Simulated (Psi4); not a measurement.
# NOF (nitrosyl fluoride): a chain of runs

We compute a structure relaxation (BLYP/def2-TZVP), then the harmonic vibrations, then a single-point energy (CCSD(T)/cc-pVTZ) of NOF (nitrosyl fluoride). 

Program for the calculation: Psi4 1.11.

**What was measured.**

From NIST CCCBDB; in doubt, as an older value, an estimate or one at odds with other calculations, for the gas: dipole moment 1.81 D.

The runs below are set against these values where they give the same quantity.

### 1 The system as given

NOF has 3 atoms, charge 0, and is taken as a singlet. SMILES: `O=NF`. Geometry: relaxed at PBE0-D4/def2-TZVP. The run starts from this shape.

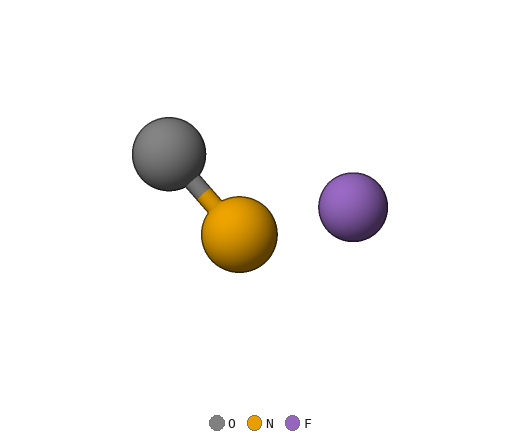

Viewed from a chosen angle; oxygen grey, nitrogen amber, fluorine purple.

### 2 A structure relaxation at BLYP/def2-TZVP (density fitting) (run 1)

File run.py:

```python
import psi4

psi4.set_memory(1600000000)
psi4.set_num_threads(1)
psi4.core.set_output_file('output.dat', False)

geom = psi4.geometry("""
O
N 1 1.126674
F 2 1.483325 1 110.42286
""")

psi4.set_options({
    'basis': 'def2-TZVP',
    'reference': 'rks',
    'geom_maxiter': 60,
})

energy_value = psi4.optimize("BLYP", molecule=geom)
print(f'total energy {energy_value:.8f} hartree = {energy_value * 27.211386:.5f} eV')
print(geom.to_string(dtype='xyz', units='Angstrom'))
```

Started as:

```
python run.py
```

output.dat:

```text
[...]
  Running in cs symmetry.
[...]
  Nuclear repulsion =   66.472919985517308
[...]
  Multiplicity = 1
[...]
  Nalpha       = 12
  Nbeta        = 12
[...]
    Number of basis functions: 93
[...]
   @DF-RKS iter   1:  -229.74062097113895   -2.07438e-01   7.11123e-03 ADIIS/DIIS
[...]
   @DF-RKS iter   8:  -229.81669446025271   -1.44951e-12   1.10994e-09 DIIS
[...]
    Orbital Energies [Eh]
    ---------------------
    Doubly Occupied:
       1Ap   -24.270855     2Ap   -18.943217     3Ap   -14.239921
       4Ap    -1.208543     5Ap    -1.036598     6Ap    -0.648689
       7Ap    -0.525572     1App   -0.515893     8Ap    -0.487410
       2App   -0.337531     9Ap    -0.323669    10Ap    -0.304095
[...]
  @DF-RKS Final Energy:  -229.81669446025271
   => Energetics <=
    Nuclear Repulsion Energy =             63.8870764655544008
    One-Electron Energy =                -443.2043958520804381
    Two-Electron Energy =                 175.2640983893883799
    DFT Exchange-Correlation Energy =     -25.7634734631150408
    Empirical Dispersion Energy =           0.0000000000000000
    VV10 Nonlocal Energy =                  0.0000000000000000
    Total Energy =                       -229.8166944602527053
[...]
 Multipole Moments:
 ------------------------------------------------------------------------------------
     Multipole            Electronic (a.u.)      Nuclear  (a.u.)        Total (a.u.)
 ------------------------------------------------------------------------------------
 L = 1.  Multiply by 2.5417464519 to convert [e a0] to [Debye]
 Dipole X            :          0.2600572           -0.8591112           -0.5990541
 Dipole Y            :         -0.2514330            0.6801963            0.4287633
 Dipole Z            :          0.0000000            0.0000000            0.0000000
 Magnitude           :                                                    0.7366843
[...]
  -Total Gradient:
     Atom            X                  Y                   Z
    ------   -----------------  -----------------  -----------------
       1       -0.000035921043    -0.000015839120     0.000000000000
       2        0.000059420298    -0.000005034307     0.000000000000
       3       -0.000100837791     0.000008011160     0.000000000000
[...]
    Final optimized geometry and variables:
    Molecular point group: cs
    Full point group: Cs
    Geometry (in Angstrom), charge = 0, multiplicity = 1:
    O
    N             1    1.138863
    F             2    1.588136      1  110.704465
[...]
```

On the terminal:

```text
Some dependencies such as QCElemental have not yet finished migration to pydantic v2. If issues are encountered please downgrade pydantic or upgrade QCElemental as appropriate
Optimizer: Optimization complete!
total energy -229.81669446 hartree = -6253.63078 eV
3
0 1 FNO
O                    -0.576030913912     0.984795745716     0.000000000000
N                    -0.576030913912    -0.154067718323     0.000000000000
F                     0.909537957195    -0.715549727660     0.000000000000
```

Wall time 11 s (1 thread of Intel Xeon 6975P-C (Granite Rapids), shared host); peak memory 0.41 GiB.

Step by step:

| step | energy from the first frame kept (eV) | largest force (eV/Å) |
| --- | --- | --- |
| 0 | 0.0000 | 2.3739 |
| 1 | -0.0756 | 0.8830 |
| 2 | -0.0915 | 0.6836 |
| 3 | -0.0950 | 0.3678 |
| 4 | -0.0962 | 0.0275 |
| 5 | -0.0962 | 0.0052 |

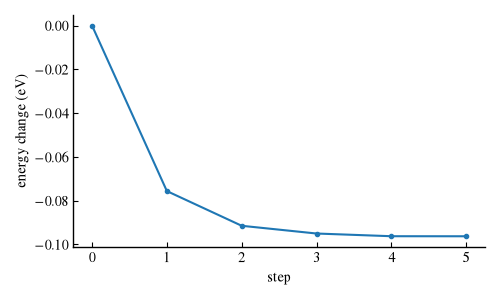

Energy along the run.

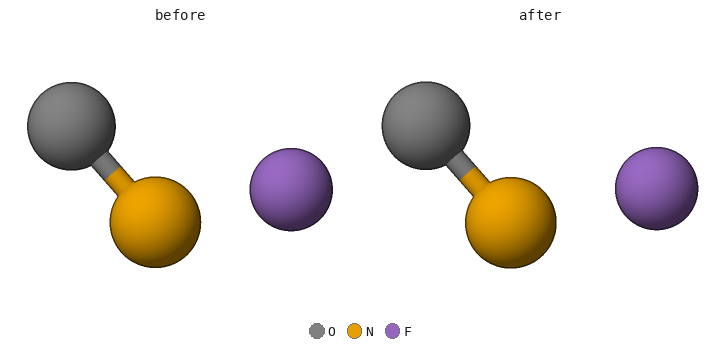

Before and after, at one scale.

After the run. Bond lengths: O1–N2 1.139 Å. A long bond or contact: N2–F3 1.588 Å.

### 3 Vibrational wavenumbers at BLYP/def2-TZVP (density fitting) (run 2)

File fno.in:

```
memory 1600 mb

molecule m {
  0 1
  O      0.906715     0.231104     0.524598
  N      0.179512    -0.502255     0.044630
  F     -1.072131     0.264102    -0.562218
}

set basis def2-TZVP
set t 600.0
set rotational_symmetry_number 1

e_tot, wfn = frequencies('blyp', return_wfn=True)
print_variables()
```

Started as:

```
psi4 fno.in fno.out -n 1
```

fno.out (excerpt; [...] marks lines left out):

```text
[...]
  Running in cs symmetry.
[...]
  Nuclear repulsion =   63.887084245389275
[...]
  Multiplicity = 1
[...]
  Nalpha       = 12
  Nbeta        = 12
[...]
    Number of basis functions: 93
[...]
   @DF-RKS iter   1:  -229.73826799461520   -3.07660e-01   7.31760e-03 DIIS/ADIIS
[...]
  Running in c1 symmetry.
[...]
   @DF-RKS iter  11:  -229.81669446044927   -1.06780e-10   6.63897e-09 DIIS
[...]
    Orbital Energies [Eh]
    ---------------------
    Doubly Occupied:
       1A    -24.270854     2A    -18.943217     3A    -14.239921
       4A     -1.208543     5A     -1.036598     6A     -0.648689
       7A     -0.525572     8A     -0.515893     9A     -0.487410
      10A     -0.337531    11A     -0.323669    12A     -0.304095
[...]
  @DF-RKS Final Energy:  -229.81669446044927
   => Energetics <=
    Nuclear Repulsion Energy =             63.8870774856609245
    One-Electron Energy =                -443.2043979541616636
    Two-Electron Energy =                 175.2640997635003259
    DFT Exchange-Correlation Energy =     -25.7634737554488744
    Empirical Dispersion Energy =           0.0000000000000000
    VV10 Nonlocal Energy =                  0.0000000000000000
    Total Energy =                       -229.8166944604492699
[...]
 Multipole Moments:
 ------------------------------------------------------------------------------------
     Multipole            Electronic (a.u.)      Nuclear  (a.u.)        Total (a.u.)
 ------------------------------------------------------------------------------------
[...]
  -Total Gradient:
     Atom            X                  Y                   Z
    ------   -----------------  -----------------  -----------------
       1        0.000010653105    -0.000038001265    -0.000000036641
       2       -0.000041713640     0.000042349772     0.000000045658
       3        0.000071274917    -0.000071649874    -0.000000077360
[...]
  ==> Harmonic Vibrational Analysis <==
[...]
  Freq [cm^-1]                 480.9778            741.8831           1855.5804
[...]
  IR activ [km/mol]            78.3385             145.6287            247.3350
[...]
  Total E_0, Enthalpy at 0 [K]                                                         -229.80968126 [Eh]
[...]
  Total H, Enthalpy at  600.00 [K]                                                     -229.80028403 [Eh]
[...]
  Total G, Gibbs energy at  600.00 [K]                                                 -229.86450243 [Eh]
[...]
```

Standard output:

```text
Warning: used thermodynamics relations inappropriate for low-frequency modes: ['480.9778']
```

It took 23 s on 1 thread of Intel Xeon 6975P-C (Granite Rapids), shared host; peak memory 0.41 GiB.

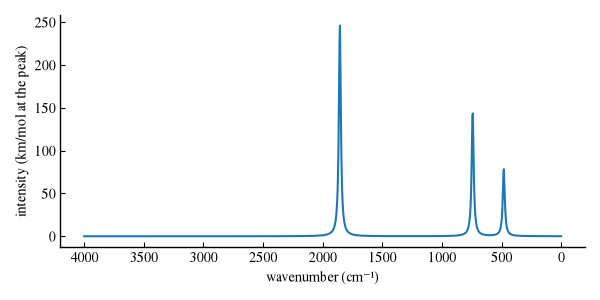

Harmonic infrared spectrum, unscaled, lines broadened by 10 cm⁻¹.

### 4 The energy at CCSD(T)/cc-pVTZ (run 3)

File job.inp:

```
memory 1.6 GB

molecule m {
  0 1
  O
  N 1 r2
  F 2 r3 1 a3

  r2 = 1.138863
  r3 = 1.588137
  a3 = 110.70447
  symmetry c1
}

set globals {
  basis       cc-pVTZ
  reference   rhf
  scf_type    pk
  freeze_core true
}

e = energy("ccsd(t)")
print_variables()
```

Started as:

```
psi4 -n 1 job.inp job.out
```

job.out:

```text
[...]
  Running in c1 symmetry.
[...]
  Nuclear repulsion =   63.887075416334952
[...]
  Multiplicity = 1
[...]
  Nalpha       = 12
  Nbeta        = 12
[...]
    Number of basis functions: 90
[...]
   @RHF iter   1:  -228.59680850607461   -8.38971e-01   5.66329e-03 DIIS/ADIIS
[...]
   @RHF iter  13:  -228.69695044467278   -1.65414e-11   9.22398e-09 DIIS
[...]
    Orbital Energies [Eh]
    ---------------------
    Doubly Occupied:
       1A    -26.271547     2A    -20.761894     3A    -15.878924
       4A     -1.698130     5A     -1.525701     6A     -0.999207
       7A     -0.795635     8A     -0.783198     9A     -0.739986
      10A     -0.606658    11A     -0.602092    12A     -0.509238
[...]
  @RHF Final Energy:  -228.69695044467278
   => Energetics <=
    Nuclear Repulsion Energy =             63.8870754163349517
    One-Electron Energy =                -442.8236305203057555
    Two-Electron Energy =                 150.2396046592980383
    Total Energy =                       -228.6969504446727797
[...]
 Multipole Moments:
 ------------------------------------------------------------------------------------
     Multipole            Electronic (a.u.)      Nuclear  (a.u.)        Total (a.u.)
 ------------------------------------------------------------------------------------
 L = 1.  Multiply by 2.5417464519 to convert [e a0] to [Debye]
 Dipole X            :          0.0213412           -0.8591116           -0.8377704
 Dipole Y            :         -0.2491179            0.6801964            0.4310785
 Dipole Z            :         -0.0000000            0.0000000           -0.0000000
 Magnitude           :                                                    0.9421720
[...]
      * MP2 total energy                      = -229.403797015255435
[...]
      * CCSD total energy                     = -229.391947918447499
[...]
      * CCSD(T) total energy                  = -229.426846291920469
[...]
```

It took 22 s on 1 thread of Intel Xeon 6975P-C (Granite Rapids), shared host; peak memory 0.76 GiB.

### 5 Results

```
                                                                     quantity             value
                               run 1, BLYP/def2-TZVP: total energy at the end     -229.81669 Eh
                                         run 1, BLYP/def2-TZVP: dipole moment            1.87 D
                                           run 1, BLYP/def2-TZVP: HOMO energy          -8.27 eV
                                           run 1, BLYP/def2-TZVP: LUMO energy          -4.85 eV
                                         run 1, BLYP/def2-TZVP: HOMO–LUMO gap           3.43 eV
                            run 2, BLYP/def2-TZVP: lowest harmonic wavenumber          481 cm⁻¹
                           run 2, BLYP/def2-TZVP: highest harmonic wavenumber         1856 cm⁻¹
                                     run 2, BLYP/def2-TZVP: zero-point energy       18.4 kJ/mol
run 2, BLYP/def2-TZVP: ideal-gas entropy at 600 K (symmetry number 1 as used)  67.2 cal/(mol K)
                                         run 3, CCSD(T)/cc-pVTZ: total energy     -229.42685 Eh
                  run 3, CCSD(T)/cc-pVTZ: HOMO energy (Hartree–Fock orbitals)         -13.86 eV
                  run 3, CCSD(T)/cc-pVTZ: LUMO energy (Hartree–Fock orbitals)           1.16 eV
                run 3, CCSD(T)/cc-pVTZ: HOMO–LUMO gap (Hartree–Fock orbitals)          15.01 eV
          run 3, CCSD(T)/cc-pVTZ: correlation energy (3 core orbitals frozen)        -729.9 mEh
                                       run 3, CCSD(T)/cc-pVTZ: (T) correction        -34.90 mEh
                                        run 3, CCSD(T)/cc-pVTZ: T1 diagnostic             0.022
```

**Reading.** The optimisation (run 1, BLYP/def2-TZVP) took 6 steps and changed the energy by -0.096 eV. All 3 modes (run 2, BLYP/def2-TZVP) are real, so the shape is a minimum at this level. At BLYP/def2-TZVP: The measured dipole moment is 1.81 D (NIST CCCBDB; in doubt, as an older value, an estimate or one at odds with other calculations); the computed value is 0.06 D (3 %) too high. The T1 diagnostic (run 3, CCSD(T)/cc-pVTZ) of 0.022 is above the customary mark for such species, so a single reference may not serve. The triples (run 3, CCSD(T)/cc-pVTZ) make up 4.8 % of the correlation energy.
